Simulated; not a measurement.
CH₅BInNS: molecular dynamics (part 1 of 3)

- system: CH₅BInNS
- method: RKS PBE-d3bj/def2-SVP

The geometry comes from this level: PBE0-D4/def2-TZVP. Figures and captions count atoms from 1; the log counts them from 0 in places.

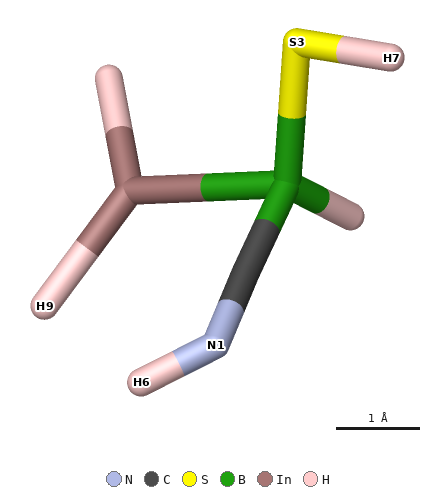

Fig. 1: The starting structure (stick view, seen at a tilt; atoms are numbered from 1 in the order of the input). Sticks mark near contacts.

## Results in brief

- outcome: finished
- mean temperature over the second half: 823 K
- trajectory: 50 steps, 25 fs
- ensemble: nve
- temperature in the input: 1500 K
- time step: 0.5 fs
- potential energy (last step): −19277.7713 eV
- mean-field energy (last step): −19277.5229 eV
- dispersion energy (last step): −0.2484 eV
- SCF solution under orbital rotations (last step): stable
- largest force (length of the vector) (last step): 2.236 eV/Å
- dipole moment (last step): 3.88 D
- hardware: 4 threads of Arm Neoverse V1, 23 GiB of memory available, shared host
- wall time: 63 s (CPU time 3.9 min)
- peak memory: 0.49 GiB

## Remarks

So short a trajectory is not equilibrated.

## Input
```yaml
crystal:
  periodic: [false, false, false]
  atoms:
    - {symbol: N, position_ang: [-1.816395, -0.871998, 1.072596]}
    - {symbol: C, position_ang: [-0.892449, -0.708922, 0.337085]}
    - {symbol: S, position_ang: [1.861467, -1.370722, -0.105880]}
    - {symbol: B, position_ang: [0.242157, -0.557738, -0.595215]}
    - {symbol: In, position_ang: [0.412554, 1.723566, -0.154981]}
    - {symbol: H, position_ang: [-2.223099, -0.232129, 1.740632]}
    - {symbol: H, position_ang: [1.537028, -2.630271, -0.445510]}
    - {symbol: H, position_ang: [-0.097492, -0.436414, -1.749220]}
    - {symbol: H, position_ang: [-0.910323, 2.610085, 0.535718]}
    - {symbol: H, position_ang: [1.886532, 2.474544, -0.635226]}
basis:
  gaussian: {orbitals: def2-SVP}
hamiltonian: {xc: {name: PBE}, dispersion: d3bj}
md: {timestep: 0.5 fs, n_steps: 50, ensemble: nve, temperature: 1500, initial_velocities: maxwell_boltzmann, seed: 751}
```

Command:
```bash
dft run in.yaml --threads 4 --pin off --events-out ev --progress --plain --max-ram 10444MiB
```

## What the program printed
```
Functional definition: PBE
  name "PBE"
  cite "Perdew, Burke & Ernzerhof, Phys. Rev. Lett. 77, 3865 (1996) doi:10.1103/PhysRevLett.77.3865"
  parent pbe
  parameter kappa = 0.804
  parameter beta = 0.06672455060314922
  exchange = pbe_x(kappa = kappa, mu = beta*pi^2/3)
  correlation = pbe_c(beta = beta)
1295 factors; their error is unknown
mean field evaluation 1: about -19270.4404 eV, gradient 5.2e1 eV
mean field evaluation 2: about -19246.6856 eV, gradient 9.6e1 eV
mean field evaluation 4: about -19277.0289 eV, gradient 2.0e1 eV
mean field evaluation 8: about -19278.0544 eV, gradient 2.0e-1 eV
mean field evaluation 16: about -19278.0062 eV, gradient 1.1e-3 eV
mean field -19278.00621330 eV, -708.4536612369 hartree, gradient 4.6e-5 eV, S^2 0.000000; 0 other end points of the search recorded, 0 dependent functions left out
the calculation of the forces begins
reference -19278.00626184 eV, -708.4536630206 hartree; 30, 30 occupied and 81, 81 virtual orbitals, 1295 factors
md step     0: t =     0.00 fs  T =  1500.0 K  F+E_penalty+E_count = -19278.25853108 eV  E_kin = 1.551120 eV  conserved = -19276.70741109 eV  (29 SCF iters)
these checks for a lower state are left out or cut short: starts, cluster_reference, orbital_swaps, neighbouring_geometries, increment
1295 factors; their error is unknown
mean field -19278.00068671 eV, -708.4534581385 hartree, gradient 1.5e-5 eV, S^2 0.000000; 0 other end points of the search recorded, 0 dependent functions left out
the calculation of the forces begins
reference -19278.00073536 eV, -708.4534599264 hartree; 30, 30 occupied and 81, 81 virtual orbitals, 1295 factors
md step     1: t =     0.50 fs  T =  1494.3 K  F+E_penalty+E_count = -19278.25246214 eV  E_kin = 1.545243 eV  conserved = -19276.70721937 eV  (30 SCF iters, 3 dispersion substeps)
[... from here on the SCF iterations and repeated set-up lines of each step are left out, up to the last step ...]
md step     2: t =     1.00 fs  T =  1460.3 K  F+E_penalty+E_count = -19278.21670633 eV  E_kin = 1.510034 eV  conserved = -19276.70667191 eV  (30 SCF iters, 3 dispersion substeps)
md step     3: t =     1.50 fs  T =  1405.5 K  F+E_penalty+E_count = -19278.15937358 eV  E_kin = 1.453400 eV  conserved = -19276.70597317 eV  (30 SCF iters, 3 dispersion substeps)
md step     4: t =     2.00 fs  T =  1340.0 K  F+E_penalty+E_count = -19278.09102659 eV  E_kin = 1.385649 eV  conserved = -19276.70537725 eV  (30 SCF iters, 3 dispersion substeps)
md step     5: t =     2.50 fs  T =  1272.4 K  F+E_penalty+E_count = -19278.02082673 eV  E_kin = 1.315754 eV  conserved = -19276.70507292 eV  (30 SCF iters, 3 dispersion substeps)
md step     6: t =     3.00 fs  T =  1207.4 K  F+E_penalty+E_count = -19277.95365548 eV  E_kin = 1.248561 eV  conserved = -19276.70509432 eV  (32 SCF iters, 3 dispersion substeps)
md step     7: t =     3.50 fs  T =  1145.1 K  F+E_penalty+E_count = -19277.88949179 eV  E_kin = 1.184163 eV  conserved = -19276.70532865 eV  (32 SCF iters, 3 dispersion substeps)
md step     8: t =     4.00 fs  T =  1082.5 K  F+E_penalty+E_count = -19277.82499378 eV  E_kin = 1.119391 eV  conserved = -19276.70560270 eV  (32 SCF iters, 3 dispersion substeps)
md step     9: t =     4.50 fs  T =  1015.7 K  F+E_penalty+E_count = -19277.75607002 eV  E_kin = 1.050296 eV  conserved = -19276.70577357 eV  (32 SCF iters, 3 dispersion substeps)
md step    10: t =     5.00 fs  T =   942.2 K  F+E_penalty+E_count = -19277.68008422 eV  E_kin = 0.974313 eV  conserved = -19276.70577125 eV  (33 SCF iters, 3 dispersion substeps)
md step    11: t =     5.50 fs  T =   862.1 K  F+E_penalty+E_count = -19277.59704268 eV  E_kin = 0.891460 eV  conserved = -19276.70558241 eV  (33 SCF iters, 3 dispersion substeps)
md step    12: t =     6.00 fs  T =   778.1 K  F+E_penalty+E_count = -19277.50989363 eV  E_kin = 0.804666 eV  conserved = -19276.70522805 eV  (33 SCF iters, 3 dispersion substeps)
md step    13: t =     6.50 fs  T =   695.8 K  F+E_penalty+E_count = -19277.42424069 eV  E_kin = 0.719482 eV  conserved = -19276.70475853 eV  (32 SCF iters, 3 dispersion substeps)
md step    14: t =     7.00 fs  T =   622.0 K  F+E_penalty+E_count = -19277.34751457 eV  E_kin = 0.643246 eV  conserved = -19276.70426865 eV  (33 SCF iters, 3 dispersion substeps)
md step    15: t =     7.50 fs  T =   564.3 K  F+E_penalty+E_count = -19277.28743128 eV  E_kin = 0.583537 eV  conserved = -19276.70389433 eV  (33 SCF iters, 3 dispersion substeps)
md step    16: t =     8.00 fs  T =   528.1 K  F+E_penalty+E_count = -19277.24986512 eV  E_kin = 0.546103 eV  conserved = -19276.70376164 eV  (33 SCF iters, 3 dispersion substeps)
md step    17: t =     8.50 fs  T =   515.4 K  F+E_penalty+E_count = -19277.23692502 eV  E_kin = 0.533012 eV  conserved = -19276.70391312 eV  (32 SCF iters, 3 dispersion substeps)
md step    18: t =     9.00 fs  T =   524.2 K  F+E_penalty+E_count = -19277.24630140 eV  E_kin = 0.542020 eV  conserved = -19276.70428115 eV  (31 SCF iters, 3 dispersion substeps)
md step    19: t =     9.50 fs  T =   548.8 K  F+E_penalty+E_count = -19277.27228495 eV  E_kin = 0.567551 eV  conserved = -19276.70473404 eV  (32 SCF iters, 3 dispersion substeps)
md step    20: t =    10.00 fs  T =   582.8 K  F+E_penalty+E_count = -19277.30777005 eV  E_kin = 0.602613 eV  conserved = -19276.70515743 eV  (32 SCF iters, 3 dispersion substeps)
md step    21: t =    10.50 fs  T =   619.4 K  F+E_penalty+E_count = -19277.34605156 eV  E_kin = 0.640550 eV  conserved = -19276.70550142 eV  (32 SCF iters, 3 dispersion substeps)
md step    22: t =    11.00 fs  T =   653.6 K  F+E_penalty+E_count = -19277.38168807 eV  E_kin = 0.675917 eV  conserved = -19276.70577157 eV  (32 SCF iters, 3 dispersion substeps)
md step    23: t =    11.50 fs  T =   681.3 K  F+E_penalty+E_count = -19277.41051415 eV  E_kin = 0.704524 eV  conserved = -19276.70599023 eV  (32 SCF iters, 3 dispersion substeps)
md step    24: t =    12.00 fs  T =   699.4 K  F+E_penalty+E_count = -19277.42935309 eV  E_kin = 0.723192 eV  conserved = -19276.70616136 eV  (32 SCF iters, 3 dispersion substeps)
md step    25: t =    12.50 fs  T =   705.7 K  F+E_penalty+E_count = -19277.43596028 eV  E_kin = 0.729706 eV  conserved = -19276.70625429 eV  (31 SCF iters, 3 dispersion substeps)
md step    26: t =    13.00 fs  T =   699.4 K  F+E_penalty+E_count = -19277.42943719 eV  E_kin = 0.723220 eV  conserved = -19276.70621725 eV  (31 SCF iters, 3 dispersion substeps)
md step    27: t =    13.50 fs  T =   681.7 K  F+E_penalty+E_count = -19277.41096349 eV  E_kin = 0.704961 eV  conserved = -19276.70600275 eV  (31 SCF iters, 3 dispersion substeps)
md step    28: t =    14.00 fs  T =   656.4 K  F+E_penalty+E_count = -19277.38441449 eV  E_kin = 0.678803 eV  conserved = -19276.70561122 eV  (31 SCF iters, 3 dispersion substeps)
md step    29: t =    14.50 fs  T =   629.7 K  F+E_penalty+E_count = -19277.35626777 eV  E_kin = 0.651151 eV  conserved = -19276.70511717 eV  (31 SCF iters, 3 dispersion substeps)
md step    30: t =    15.00 fs  T =   609.0 K  F+E_penalty+E_count = -19277.33444175 eV  E_kin = 0.629788 eV  conserved = -19276.70465423 eV  (31 SCF iters, 3 dispersion substeps)
md step    31: t =    15.50 fs  T =   601.5 K  F+E_penalty+E_count = -19277.32631652 eV  E_kin = 0.621964 eV  conserved = -19276.70435290 eV  (31 SCF iters, 3 dispersion substeps)
md step    32: t =    16.00 fs  T =   611.7 K  F+E_penalty+E_count = -19277.33679560 eV  E_kin = 0.632513 eV  conserved = -19276.70428278 eV  (31 SCF iters, 3 dispersion substeps)
md step    33: t =    16.50 fs  T =   640.9 K  F+E_penalty+E_count = -19277.36722062 eV  E_kin = 0.662775 eV  conserved = -19276.70444582 eV  (31 SCF iters, 3 dispersion substeps)
md step    34: t =    17.00 fs  T =   687.0 K  F+E_penalty+E_count = -19277.41525254 eV  E_kin = 0.710442 eV  conserved = -19276.70481006 eV  (31 SCF iters, 3 dispersion substeps)
md step    35: t =    17.50 fs  T =   744.6 K  F+E_penalty+E_count = -19277.47530150 eV  E_kin = 0.769977 eV  conserved = -19276.70532462 eV  (31 SCF iters, 3 dispersion substeps)
md step    36: t =    18.00 fs  T =   806.0 K  F+E_penalty+E_count = -19277.53934942 eV  E_kin = 0.833455 eV  conserved = -19276.70589425 eV  (31 SCF iters, 3 dispersion substeps)
md step    37: t =    18.50 fs  T =   862.7 K  F+E_penalty+E_count = -19277.59846935 eV  E_kin = 0.892090 eV  conserved = -19276.70637889 eV  (32 SCF iters, 3 dispersion substeps)
md step    38: t =    19.00 fs  T =   907.4 K  F+E_penalty+E_count = -19277.64500933 eV  E_kin = 0.938363 eV  conserved = -19276.70664605 eV  (30 SCF iters, 3 dispersion substeps)
md step    39: t =    19.50 fs  T =   936.1 K  F+E_penalty+E_count = -19277.67464132 eV  E_kin = 0.968006 eV  conserved = -19276.70663558 eV  (32 SCF iters, 3 dispersion substeps)
md step    40: t =    20.00 fs  T =   948.6 K  F+E_penalty+E_count = -19277.68731097 eV  E_kin = 0.980930 eV  conserved = -19276.70638092 eV  (32 SCF iters, 3 dispersion substeps)
md step    41: t =    20.50 fs  T =   948.5 K  F+E_penalty+E_count = -19277.68677432 eV  E_kin = 0.980798 eV  conserved = -19276.70597602 eV  (31 SCF iters, 3 dispersion substeps)
md step    42: t =    21.00 fs  T =   941.5 K  F+E_penalty+E_count = -19277.67915935 eV  E_kin = 0.973626 eV  conserved = -19276.70553288 eV  (31 SCF iters, 3 dispersion substeps)
md step    43: t =    21.50 fs  T =   934.2 K  F+E_penalty+E_count = -19277.67121302 eV  E_kin = 0.966062 eV  conserved = -19276.70515090 eV  (32 SCF iters, 3 dispersion substeps)
md step    44: t =    22.00 fs  T =   932.1 K  F+E_penalty+E_count = -19277.66871953 eV  E_kin = 0.963816 eV  conserved = -19276.70490394 eV  (32 SCF iters, 3 dispersion substeps)
md step    45: t =    22.50 fs  T =   938.5 K  F+E_penalty+E_count = -19277.67530811 eV  E_kin = 0.970469 eV  conserved = -19276.70483901 eV  (32 SCF iters, 3 dispersion substeps)
md step    46: t =    23.00 fs  T =   954.2 K  F+E_penalty+E_count = -19277.69170952 eV  E_kin = 0.986737 eV  conserved = -19276.70497283 eV  (32 SCF iters, 3 dispersion substeps)
md step    47: t =    23.50 fs  T =   976.9 K  F+E_penalty+E_count = -19277.71550797 eV  E_kin = 1.010218 eV  conserved = -19276.70528989 eV  (31 SCF iters, 3 dispersion substeps)
md step    48: t =    24.00 fs  T =  1001.6 K  F+E_penalty+E_count = -19277.74145462 eV  E_kin = 1.035724 eV  conserved = -19276.70573036 eV  (32 SCF iters, 3 dispersion substeps)
md step    49: t =    24.50 fs  T =  1021.5 K  F+E_penalty+E_count = -19277.76245921 eV  E_kin = 1.056268 eV  conserved = -19276.70619124 eV  (31 SCF iters, 3 dispersion substeps)
these checks for a lower state are left out or cut short: starts, cluster_reference, orbital_swaps, neighbouring_geometries, increment
1295 factors; their error is unknown
mean field -19277.52283157 eV, -708.4358972859 hartree, gradient 2.0e-5 eV, S^2 0.000000; 0 other end points of the search recorded, 0 dependent functions left out
the calculation of the forces begins
reference -19277.52288000 eV, -708.4358990655 hartree; 30, 30 occupied and 81, 81 virtual orbitals, 1295 factors
1295 factors; their error is unknown
mean field evaluation 416: about -19277.5228 eV, gradient 2.1e-5 eV
mean field -19277.52283157 eV, -708.4358972859 hartree, gradient 2.1e-5 eV, S^2 0.000000; 1 other end points of the search recorded, 0 dependent functions left out
the calculation of the forces begins
reference -19277.52288000 eV, -708.4358990655 hartree; 30, 30 occupied and 81, 81 virtual orbitals, 1295 factors
md step    50: t =    25.00 fs  T =  1029.6 K  F+E_penalty+E_count = -19277.77125353 eV  E_kin = 1.064715 eV  conserved = -19276.70653864 eV  (31 SCF iters, 3 dispersion substeps)
```

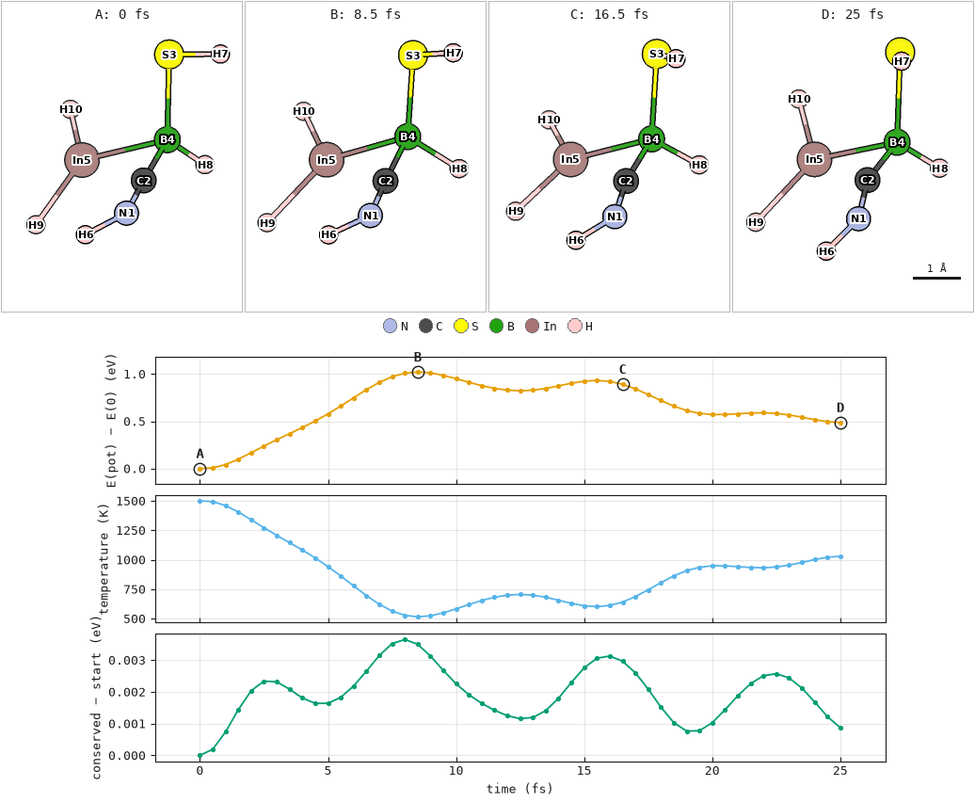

Fig. 2: Frames of the molecular dynamics (ball-and-stick, seen at a tilt) above the curves, on which the letters mark them. The trajectory kept here has 51 frames over 25 fs. The temperature starts at 1500 K, ranges from 515 to 1500 K and averages 823 K over the second half. The potential energy ends 0.487 eV above its first value. The conserved quantity stays within 0.0036 eV. After an unweighted best fit of the last frame on the first, the root-mean-square displacement is 0.36 Å, and H7 has moved furthest (0.77 Å).

```
Total energy: -19277.77130195 eV, -708.4450284041 hartree
Atom 0 at    -1.926613    -0.834597     1.017597 Å, force     0.730758    -0.291185    -0.063027 eV/Å
Atom 1 at    -0.874927    -0.602222     0.445515 Å, force    -2.121511    -0.530259     0.121596 eV/Å
Atom 2 at     1.935727    -1.307960    -0.184824 Å, force    -1.335659    -0.244472     0.471654 eV/Å
Atom 3 at     0.171741    -0.547507    -0.561502 Å, force     1.735625    -0.262141    -1.298808 eV/Å
Atom 4 at     0.412699     1.683739    -0.148967 Å, force     0.927761     2.034847     0.014203 eV/Å
Atom 5 at    -2.607769    -0.347343     1.593853 Å, force     0.064451     0.397707     0.191949 eV/Å
Atom 6 at     1.304600    -2.235936     0.641437 Å, force     0.670441     0.288041    -0.359343 eV/Å
Atom 7 at    -0.212078    -0.504195    -1.772806 Å, force     0.074922    -0.019557     0.926983 eV/Å
Atom 8 at    -0.714344     3.017572     0.505921 Å, force     0.353793    -0.709626    -0.219308 eV/Å
Atom 9 at     2.121766     2.495262    -0.585448 Å, force    -1.100581    -0.663356     0.214102 eV/Å
Dipole moment:    -0.695361    -0.086515     0.400219 e Å
```

## Trajectory as extended XYZ (Å, eV, eV/Å), 44 of the 51 frames kept, from step=0 to step=50
```
10
Properties=species:S:1:pos:R:3:forces:R:3 step=0 time_fs=0.0 energy=-19278.25853 temperature=1500.0
N    -1.8164   -0.8720    1.0726   -1.2408  -0.5931   0.8115
C    -0.8924   -0.7089    0.3371    1.1028   0.1404  -0.9189
S     1.8615   -1.3707   -0.1059    0.4315   0.3872   0.2157
B     0.2422   -0.5577   -0.5952    0.2131  -0.0134   0.0698
In    0.4126    1.7236   -0.1550    0.0261  -0.1425  -0.0547
H    -2.2231   -0.2321    1.7406   -0.3124   0.3484   0.4587
H     1.5370   -2.6303   -0.4455   -0.1508  -0.4759  -0.1406
H    -0.0975   -0.4364   -1.7492   -0.1112   0.0724  -0.4741
H    -0.9103    2.6101    0.5357   -0.2000   0.1397   0.1046
H     1.8865    2.4745   -0.6352    0.2417   0.1369  -0.0719
10
Properties=species:S:1:pos:R:3:forces:R:3 step=1 time_fs=0.5 energy=-19278.25246 temperature=1494.3
N    -1.8198   -0.8727    1.0717   -1.0345  -0.2170   0.8143
C    -0.8908   -0.7053    0.3352    0.7080   0.0741  -0.4878
S     1.8608   -1.3692   -0.1083    0.6982   0.8780   0.3755
B     0.2487   -0.5536   -0.5919    0.0743  -0.0812   0.0765
In    0.4123    1.7220   -0.1547    0.1970   0.1276  -0.1171
H    -2.2255   -0.2229    1.7484   -0.1156   0.0367   0.1080
H     1.5414   -2.6178   -0.4166   -0.3155  -0.9743  -0.2634
H    -0.1179   -0.4716   -1.7371   -0.0915   0.1225  -0.5834
H    -0.9017    2.6480    0.5323   -0.1130   0.0492   0.0642
H     1.9023    2.5054   -0.6386   -0.0074  -0.0158   0.0132
```
